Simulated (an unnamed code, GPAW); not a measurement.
# BiSb (model structure): what the settings do to the optical spectrum

Aim: to see which settings the spectrum of BiSb (model structure) depends on. The cell was made here by substitution or stacking, whether or not such a phase is known. The cell is first relaxed with the unnamed code.

Calculated with GPAW 26.7.0; DFT, revPBE, plane-wave PAW (GPAW data sets), scalar-relativistic, RPA, optical limit.

## 1. The starting structure

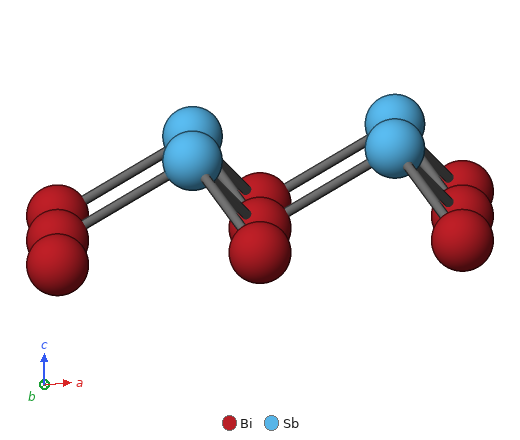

The cell as given, nearly edge on (bismuth red, antimony blue). 2×2×1 cells are drawn. Bonds to atoms that aren't drawn are left out. Some periodic images of atoms are drawn too.

The cell holds 2 atoms: 1 Bi and 1 Sb. Its edges and angles: a = 4.477 Å, b = 4.477 Å, c = 26.866 Å, α = 90.0°, β = 90.0°, γ = 60.0°. All As replaced by Bi in a single layer of SbAs. Vacuum lies along c. The height across the vacuum is the one that the program set for its solve, not the one typed.

## 2. Relaxation

The structure was built or cut out here, so it is relaxed before any spectrum is computed.

This step: DFT, revPBE, plane-wave PAW, default files, scalar-relativistic, relaxation (unnamed code).

Contents of input.yaml:

```yaml
crystal:
  lattice:
    - [4.4766983149, 2.9e-09, 0.0]
    - [2.2383491549, 3.8769344672, 0.0]
    - [0.0, 0.0, 17.39222307]
  atoms:
    - { symbol: Bi, position: [0.0, 0.0, 0.45592673] }
    - { symbol: Sb, position: [0.6666666667, 0.6666666667, 0.54407327] }
  periodic: [true, true, false]
kpoints:
  mp_grid: { grid: [6, 6, 1] }
scf:
  occupations: { method: fermi_dirac, width: 0.05 }
hamiltonian:
  xc: revpbe
output:
  forces: true
  stress: true
relax:
  f_tol: 0.02
  max_steps: 50
  cell: {}
```

The run is started by

```bash
dft run input.yaml --threads 1 --pin off --max-ram 4096MiB --backend cpu --events-out ev --progress --plain --runs-dir out
```

Numbers of over 12 decimals in the logs are rounded to 6 here.

Log:

```text
[...]
F+E_penalty+E_count = -18898.25706193 eV   max|allowed force component| = 5.350e-3 eV/Å   (the final SCF, on the basis selected at the relaxed cell)
  cell:  # Å, volume = 428.8166 Å³
    - [4.293070, 2.802376856546654e-9, 0]
    - [2.146535, 3.717908, 0]
    - [0, 0, 26.866129]
  atoms:
    - { symbol: Bi, position: [-1.1102230246574683e-16, -3.700743415524894e-17, 0.292598] }
    - { symbol: Sb, position: [0.666667, 0.666667, 0.354769] }
[key lines of the parts left out:]
SCF converged after 7 iterations
Free energy (F): -18898.257062 eV
Fermi energy:    -3.984000 eV
P = ½ c Tr σ = 0.0009 N/m
```

The job ended after 31 s (1 thread of Arm Neoverse V2, shared host; peak memory 0.5 GiB).

With the open boundary the program solves in a cell lengthened to 26.9 Å along the normal; volumes below are of that cell.

The steps of the relaxation:

```csv
step,energy less that of the first step (eV),largest force component (eV/Å),volume (Å³)
1,0.0000,0.5025,466.28
2,0.0350,1.1408,444.22
3,-0.0523,0.1208,450.73
4,-0.0661,0.1818,439.70
5,-0.0734,0.0539,428.54
6,-0.0736,0.0055,428.82
7*,-0.0725,0.0053,428.82
```

Relaxation steps marked * repeat the geometry before them on a plane-wave basis chosen anew for their cell, so energy and pressure can jump there. Relaxation step 2 was tried and not accepted.

The run keeps the 6 symmetry operations that it works with, so distortions that break them were not tested.

```csv
cell as run,before,after,change
a (Å),4.477,4.293,-4.1 %
b (Å),4.477,4.293,-4.1 %
```

The atoms that moved most (Å, along periodic axes as changes of fractional coordinates times the final cell, across vacuum about the mean position):

```csv
atom,dx,dy,dz,length
Bi1,0.000,0.000,-0.069,0.069
Sb2,0.000,0.000,0.069,0.069
```

Final coordinates:

```xyz
2
Lattice="4.2931 0.0000 0.0000 2.1465 3.7179 0.0000 0.0000 0.0000 26.8661" Properties=species:S:1:pos:R:3
Bi    0.0000    0.0000    7.8610
Sb    4.2931    2.4786    9.5313
```

The relaxation ends with a largest force component of 0.0053 eV/Å.

## 3. Ground state

The self-consistent density comes first; it also tells whether there is a gap, which decides the occupations and the need for a Drude term.

This step: DFT, revPBE, plane-wave PAW (GPAW data sets), scalar-relativistic, ground state (GPAW 26.7.0).

The cell differs from the one that the last finished run ended in (c 26.866 → 17.392 Å).

Contents of gs.py:

```python
from ase import Atoms
from ase.dft.bandgap import bandgap
from gpaw import GPAW, PW, FermiDirac

atoms = Atoms(['Bi', 'Sb'],
              cell=[[4.293069897525, 0.000000002814, 0.000000000000],
                    [2.146534946325, 3.717907592886, 0.000000000000],
                    [0.000000000000, 0.000000000000, 17.392223070000]],
              scaled_positions=[[1.000000000000, 1.000000000000, 0.451981672600],
                                [0.666666666667, 0.666666666667, 0.548018327400]],
              pbc=[True, True, False])
atoms.calc = GPAW(mode=PW(500), xc='revPBE', kpts={'size': (6, 6, 1), 'gamma': True},
                  occupations=FermiDirac(0.05), maxiter=150, txt='gs.txt')
print('energy (eV)', atoms.get_potential_energy())
print('Fermi level (eV)', atoms.calc.get_fermi_level())
print('valence electrons', atoms.calc.get_number_of_electrons())
print('gap (eV)', bandgap(atoms.calc, output=None)[0])
print('direct gap (eV)', bandgap(atoms.calc, direct=True, output=None)[0])
atoms.calc.write('gs.gpw')
```

The run is started by

```bash
OMP_NUM_THREADS=1 python gs.py
```

Log:

```text
__  _  _
 | _ |_)|_||  |
 |__||  | ||/\| - 26.7.0

Versions:
  Python: 3.12.14
  ASE:    3.29.0
  Numpy:  2.5.5
  Scipy:  1.18.1
  Libxc:  7.0.0

Input parameters:
  mode=PW(ecut=500.0),
  kpts=MonkhorstPack(size=(6, 6, 1), gamma=True),
  maxiter=150,
  occupations=Occupations(name='fermi-dirac', width=0.05, fixmagmom=False),
  xc=XC(name='revPBE')

Diagonalizing LCAO Hamiltonian
Converting LCAO to pw mode

       Sb

[...]
|          8 |       -24.495 |     2.000 |
[...]
|         16 |         0.636 |     0.000 |
|         17 |         0.636 |     0.000 |

Gap: 1.004 eV
Transition (v -> c):
  (s=0, k=0, n=14, [0.00, 0.00, 0.00]) -> (s=0, k=0, n=15, [0.00, 0.00, 0.00])
No difference between direct/indirect transitions
vacuum-level: 2.486  # V

--- standard output ---
energy (eV) -8.378201
Fermi level (eV) -1.526957
valence electrons 30.0
gap (eV) 1.003958
direct gap (eV) 1.003958
[key lines of the parts left out:]
Converged in 12 steps
Free energy:      -8.378203
dipole moment: (-6.430709, 15.526948, -0.070515)  # |e|*Ang
```

This step gave:

| Quantity | Value |
| --- | --- |
| energy | -8.378 eV |
| Fermi energy | -1.527 eV |
| gap on the k-mesh | 1.004 eV |
| direct gap on the mesh | 1.004 eV |
| electrons | 30 |

There is a gap, 1.00 eV on this mesh (points off the mesh can give less), so no carriers' term is needed.

## 4. Bands for the response

The response needs many more empty bands than the density does.

This step: DFT, revPBE, plane-wave PAW (GPAW data sets), scalar-relativistic, bands at fixed density (GPAW 26.7.0).

Contents of nscf.py:

```python
from ase.dft.bandgap import bandgap
from gpaw import GPAW, FermiDirac

calc = GPAW('gs.gpw').fixed_density(kpts={'size': (18, 18, 1), 'gamma': True}, nbands=60, convergence={'bands': 54},
                                    occupations=FermiDirac(0.001), txt='nscf.txt')
print('gap (eV)', bandgap(calc, output=None)[0])
print('direct gap (eV)', bandgap(calc, direct=True, output=None)[0])
print('top band over the Fermi level (eV)', min(calc.get_eigenvalues(kpt=k)[53] for k in range(len(calc.get_ibz_k_points()))) - calc.get_fermi_level())
calc.write('full.gpw', mode='all')
```

The run is started by

```bash
OMP_NUM_THREADS=1 python nscf.py
```

Log:

```text
Diagonalizing LCAO Hamiltonian
Converting LCAO to pw mode
convergence criteria:
- Maximum integral of absolute [eigenst]ate change: 4e-08 eV^2 / valence electron
maximum number of iterations: 150

SCF iterations
|iter     |      energy | eigst |  dens |
|iter:   1||             | +3.58 |       |
|iter:   2||             | +2.22 |       |
|iter:   3||             | +1.43 |       |
[...]
|iter:  14||             | -6.70 |       |
|iter:  15||             | -7.18 |       |
|iter:  16||             | -7.65c|       |
SCF steps: 16
  __  _  _
 | _ |_)|_||  |
 |__||  | ||/\| - 26.7.0

Versions:
  Python: 3.12.14
  ASE:    3.29.0
  Numpy:  2.5.5
  Scipy:  1.18.1
  Libxc:  7.0.0

Input parameters:
  mode=PW(ecut=500.0),
  convergence={'bands': 54},
  gpts=array([24, 24, 90]),
  kpts=MonkhorstPack(size=(18, 18, 1), gamma=True),
  maxiter=150,
  nbands=60,
  occupations=Occupations(name='fermi-dirac', width=0.001, fixmagmom=False),
  parallel={},
  xc=XC(name='revPBE')

--- standard output ---
gap (eV) 1.003958
direct gap (eV) 1.003958
top band over the Fermi level (eV) 15.837970
```

## 5. Dielectric function, RPA

Transitions between filled and empty bands, summed over the zone, give the optical response, so mesh, band count and broadening shape it.

The induced potential is part of this response.

This step: DFT, revPBE, plane-wave PAW (GPAW data sets), scalar-relativistic, RPA, optical limit (GPAW 26.7.0).

Contents of df.py:

```python
from gpaw.response.df import DielectricFunction

df = DielectricFunction('full.gpw', frequencies={'type': 'nonlinear', 'domega0': 0.03, 'omega2': 8},
                        ecut=80,
                        eta=0.1,
                        nbands=54,
                        truncation='2D',
                        txt='df.txt')
for direction in ['x', 'z']:
    df.get_polarizability(xc='RPA', direction=direction, filename=f'df_{direction}.csv')
```

The run is started by

```bash
OMP_NUM_THREADS=1 python df.py
```

Log:

```text
Using integrator: PointIntegrator
NonLinearFrequencyDescriptor(from 0.000 to 46.201 eV, 455 points)
Nonperiodic BCs:  [False False  True]
Using integrator: PointIntegrator
NonLinearFrequencyDescriptor(from 0.000 to 46.201 eV, 455 points)
Nonperiodic BCs:  [False False  True]

Calculating chi0 body with:
    Ground state adapter containing:
    Number of spins: 1
    Number of kpoints: 324
    Number of irreducible kpoints: 37
    Number of completely occupied states: 15
    Number of partially occupied states: 15

    Linear response parametrization:
    q_c: [0.0, 0.0, 0.0]
[...]
Calculating chi0 optical extensions with:
    Ground state adapter containing:
    Number of spins: 1
    Number of kpoints: 324
    Number of irreducible kpoints: 37
    Number of completely occupied states: 15
    Number of partially occupied states: 15

    Linear response parametrization:
    Number of frequency points: 455
    Planewave cutoff: 80.0
    Number of bands: 54
    Number of planewaves: 439
    Broadening (eta): 0.1
Integrating chi0 head and wings.

Symmetries of q_c:
    Direct symmetries (Uq -> q): 6
    Indirect symmetries (TUq -> q): 6
In total 12 allowed symmetries.

37 groups of equivalent kpoints. 88.580247% reduction.

Integral kind: spectral function wings
```

Read-outs, printed or worked out from the files:

| Quantity | Value |
| --- | --- |
| static polarisability along x | 5.872 Å |
| strongest absorbance peak | 3.299 eV |
| peak absorbance | 14.43 % |

The absorbance of the free sheet, E ∥ x has structure finer than the step of the table below, so its rows give means over 1 eV, whole bins alone (the curve runs from 0 to 15.8 eV). Peaks (eV: height): 2.4: 11.5, 3.3: 14.4, 3.8: 11.3, 4.8: 10.3, 14.8: 3.36.

Values under the direct gap are tails of Lorentzian lines. The absorbance of the free sheet, E ∥ x by photon energy; means over each step:

```csv
photon energy (eV),"absorbance of the free sheet, E ∥ x (%)"
1,1.33
2,7.29
3,11.1
4,9.90
5,7.87
6,4.47
7,3.95
8,2.95
9,2.84
10,2.01
11,1.76
12,1.59
13,1.50
14,1.62
15,2.28
```

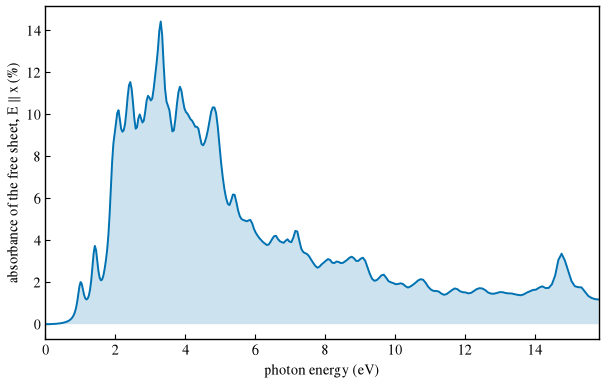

Absorbance of the free sheet, E ∥ x against photon energy.

## 6. Scissors of 0.5 eV

The gap is opened by hand; the transitions move up and the static response falls.

df.py, as its differences from that of step 5:

```diff
@@ -7,4 +7,5 @@
                         truncation='2D',
+                        eshift=0.5,
                         txt='df.txt')
-for direction in ['x', 'z']:
+for direction in ['x']:
     df.get_polarizability(xc='RPA', direction=direction, filename=f'df_{direction}.csv')
```

The run is started by

```bash
OMP_NUM_THREADS=1 python df.py
```

Log:

```text
Using integrator: PointIntegrator
NonLinearFrequencyDescriptor(from 0.000 to 46.201 eV, 455 points)
Nonperiodic BCs:  [False False  True]
Using integrator: PointIntegrator
NonLinearFrequencyDescriptor(from 0.000 to 46.201 eV, 455 points)
Nonperiodic BCs:  [False False  True]

Calculating chi0 body with:
    Ground state adapter containing:
    Number of spins: 1
    Number of kpoints: 324
    Number of irreducible kpoints: 37
    Number of completely occupied states: 15
    Number of partially occupied states: 15

    Linear response parametrization:
    q_c: [0.0, 0.0, 0.0]
[...]
Calculating chi0 optical extensions with:
    Ground state adapter containing:
    Number of spins: 1
    Number of kpoints: 324
    Number of irreducible kpoints: 37
    Number of completely occupied states: 15
    Number of partially occupied states: 15

    Linear response parametrization:
    Number of frequency points: 455
    Planewave cutoff: 80.0
    Number of bands: 54
    Number of planewaves: 439
    Broadening (eta): 0.1
Integrating chi0 head and wings.

Symmetries of q_c:
    Direct symmetries (Uq -> q): 6
    Indirect symmetries (TUq -> q): 6
In total 12 allowed symmetries.

37 groups of equivalent kpoints. 88.580247% reduction.

Integral kind: spectral function wings
```

This step gave:

```
static polarisability along x : 4.892 Å
strongest absorbance peak     : 3.799 eV
peak absorbance               : 16.37 %
```

The absorbance of the free sheet has structure finer than the step of the table below, so its rows give means over 1 eV, whole bins alone (the curve runs from 0 to 15.8 eV). Peaks (eV: height): base run 2.4: 11.5, 3.3: 14.4, 3.8: 11.3, 4.8: 10.3, 14.8: 3.36; scissors of 0.5 eV 1.9: 5.04, 2.9: 13.7, 3.8: 16.4, 4.3: 12.7, 5.3: 11.5, 15.2: 3.53.

The runs together. Absorbance of the free sheet against photon energy; means over each step:

```csv
photon energy (eV),base run (%),scissors of 0.5 eV (%)
1,1.33,0.462
2,7.29,4.29
3,11.1,12.0
4,9.90,12.7
5,7.87,10.6
6,4.47,6.25
7,3.95,4.38
8,2.95,3.66
9,2.84,3.23
10,2.01,2.52
11,1.76,2.05
12,1.59,1.66
13,1.50,1.65
14,1.62,1.56
15,2.28,2.37
```

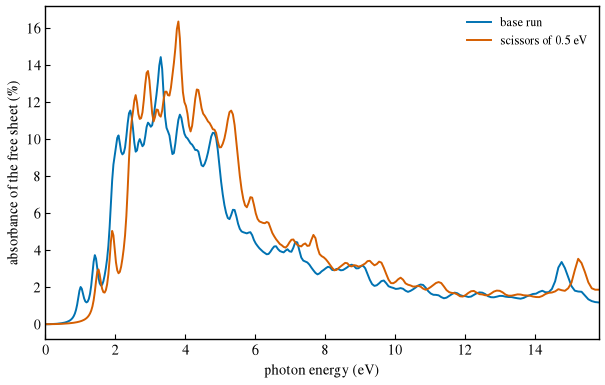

Absorbance of the free sheet, plotted against photon energy.

The static polarisability goes from 5.87 to 4.89 Å and the strongest peak goes from 3.30 to 3.80 eV.

## 7. Local-field cutoff, 20 eV

The size of the dielectric matrix is changed.

Contents of df.py:

```python
from gpaw.response.df import DielectricFunction

df = DielectricFunction('full.gpw', frequencies={'type': 'nonlinear', 'domega0': 0.03, 'omega2': 8},
                        ecut=20,
                        eta=0.1,
                        nbands=54,
                        truncation='2D',
                        txt='df.txt')
for direction in ['z']:
    df.get_polarizability(xc='RPA', direction=direction, filename=f'df_{direction}.csv')
```

The run is started by

```bash
OMP_NUM_THREADS=1 python df.py
```

Log:

```text
Using integrator: PointIntegrator
NonLinearFrequencyDescriptor(from 0.000 to 46.201 eV, 455 points)
Nonperiodic BCs:  [False False  True]
Using integrator: PointIntegrator
NonLinearFrequencyDescriptor(from 0.000 to 46.201 eV, 455 points)
Nonperiodic BCs:  [False False  True]

Calculating chi0 body with:
    Ground state adapter containing:
    Number of spins: 1
    Number of kpoints: 324
    Number of irreducible kpoints: 37
    Number of completely occupied states: 15
    Number of partially occupied states: 15

    Linear response parametrization:
    q_c: [0.0, 0.0, 0.0]
[...]
Calculating chi0 optical extensions with:
    Ground state adapter containing:
    Number of spins: 1
    Number of kpoints: 324
    Number of irreducible kpoints: 37
    Number of completely occupied states: 15
    Number of partially occupied states: 15

    Linear response parametrization:
    Number of frequency points: 455
    Planewave cutoff: 20.0
    Number of bands: 54
    Number of planewaves: 67
    Broadening (eta): 0.1
Integrating chi0 head and wings.

Symmetries of q_c:
    Direct symmetries (Uq -> q): 6
    Indirect symmetries (TUq -> q): 6
In total 12 allowed symmetries.

37 groups of equivalent kpoints. 88.580247% reduction.

Integral kind: spectral function wings
```

The local-field cutoff is low, so local fields may not be converged.

The Im polarisability per area has structure finer than the step of the table below, so its rows give means over 1 eV, whole bins alone (the curve runs from 0 to 15.8 eV). Peaks (eV: height): base run 13.5: 0.766, 15.5: 1.04; local-field cutoff, 20 eV 13.5: 0.719, 15.5: 1.02.

The runs together. Table of Im polarisability per area by photon energy; means over each step:

```csv
photon energy (eV),base run (Å),"local-field cutoff, 20 eV (Å)"
1,0.00115,0.00121
2,0.0106,0.0114
3,0.0139,0.0148
4,0.0298,0.0306
5,0.106,0.105
6,0.0528,0.0536
7,0.0649,0.0692
8,0.153,0.154
9,0.165,0.164
10,0.207,0.209
11,0.268,0.275
12,0.365,0.377
13,0.618,0.603
14,0.654,0.619
15,0.684,0.696
```

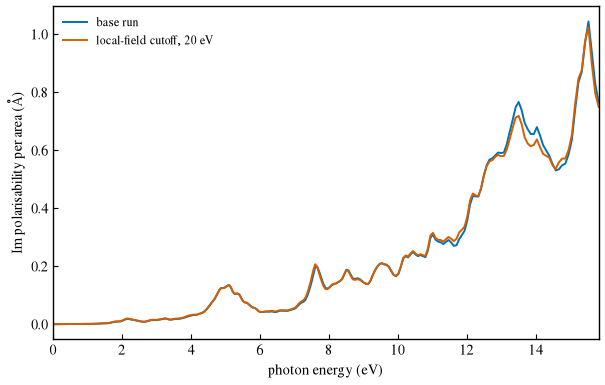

Im polarisability per area against photon energy.

## 8. Fewer bands

How many empty bands does the window need?

Contents of df.py:

```python
from gpaw.response.df import DielectricFunction

df = DielectricFunction('full.gpw', frequencies={'type': 'nonlinear', 'domega0': 0.03, 'omega2': 8},
                        ecut=80,
                        eta=0.1,
                        nbands=28,
                        truncation='2D',
                        txt='df.txt')
for direction in ['x']:
    df.get_polarizability(xc='RPA', direction=direction, filename=f'df_{direction}.csv')
```

The run is started by

```bash
OMP_NUM_THREADS=1 python df.py
```

Log:

```text
Using integrator: PointIntegrator
NonLinearFrequencyDescriptor(from 0.000 to 38.307 eV, 429 points)
Nonperiodic BCs:  [False False  True]
Using integrator: PointIntegrator
NonLinearFrequencyDescriptor(from 0.000 to 38.307 eV, 429 points)
Nonperiodic BCs:  [False False  True]

Calculating chi0 body with:
    Ground state adapter containing:
    Number of spins: 1
    Number of kpoints: 324
    Number of irreducible kpoints: 37
    Number of completely occupied states: 15
    Number of partially occupied states: 15

    Linear response parametrization:
    q_c: [0.0, 0.0, 0.0]
[...]
Calculating chi0 optical extensions with:
    Ground state adapter containing:
    Number of spins: 1
    Number of kpoints: 324
    Number of irreducible kpoints: 37
    Number of completely occupied states: 15
    Number of partially occupied states: 15

    Linear response parametrization:
    Number of frequency points: 429
    Planewave cutoff: 80.0
    Number of bands: 28
    Number of planewaves: 439
    Broadening (eta): 0.1
Integrating chi0 head and wings.

Symmetries of q_c:
    Direct symmetries (Uq -> q): 6
    Indirect symmetries (TUq -> q): 6
In total 12 allowed symmetries.

37 groups of equivalent kpoints. 88.580247% reduction.

Integral kind: spectral function wings
```

This step gave:

* static polarisability along x: 5.821 Å
* strongest absorbance peak: 3.301 eV
* peak absorbance: 14.15 %

The runs together. Absorbance of the free sheet against photon energy; read off at these points:

```csv
photon energy (eV),base run (%),fewer bands (%)
0.0,0,0
1.0,1.95,1.94
1.4,3.56,3.54
2.0,9.27,9.16
2.4,11.4,11.3
3.0,10.7,10.5
3.3,14.4,14.1
3.8,10.9,10.8
4.0,10.2,10.2
4.8,10.3,10.4
5.0,8.22,8.79
6.0,4.43,4.82
7.0,3.93,4.09
8.0,2.99,-
9.0,3.09,-
10.0,1.92,-
11.0,1.71,-
12.0,1.52,-
13.0,1.53,-
14.0,1.64,-
15.0,2.33,-
```

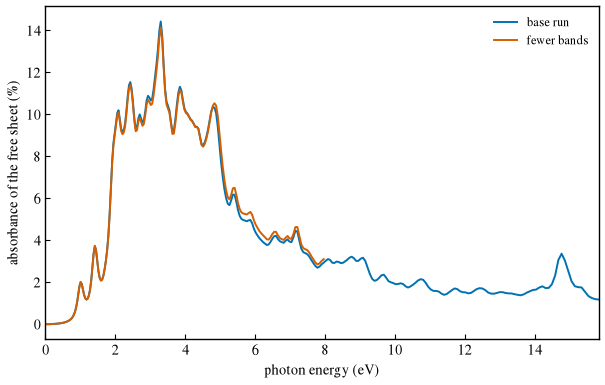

Absorbance of the free sheet against photon energy.

The static polarisability goes from 5.87 to 5.82 Å and the strongest peak stays at 3.30 eV.

[end of part 1 of 2]

[Machine, clock and banner lines and Python warnings are left out of the logs.]

[Logs are printed without paths, hosts, clocks, repeated set-up lines and the standing remarks that a program may print on its own settings, such as how far it seeks lower states.]

[Hosts, paths, dates, database ids (printed as entryN), source tags and the programs' standing remarks are cut or masked in the printed files.]
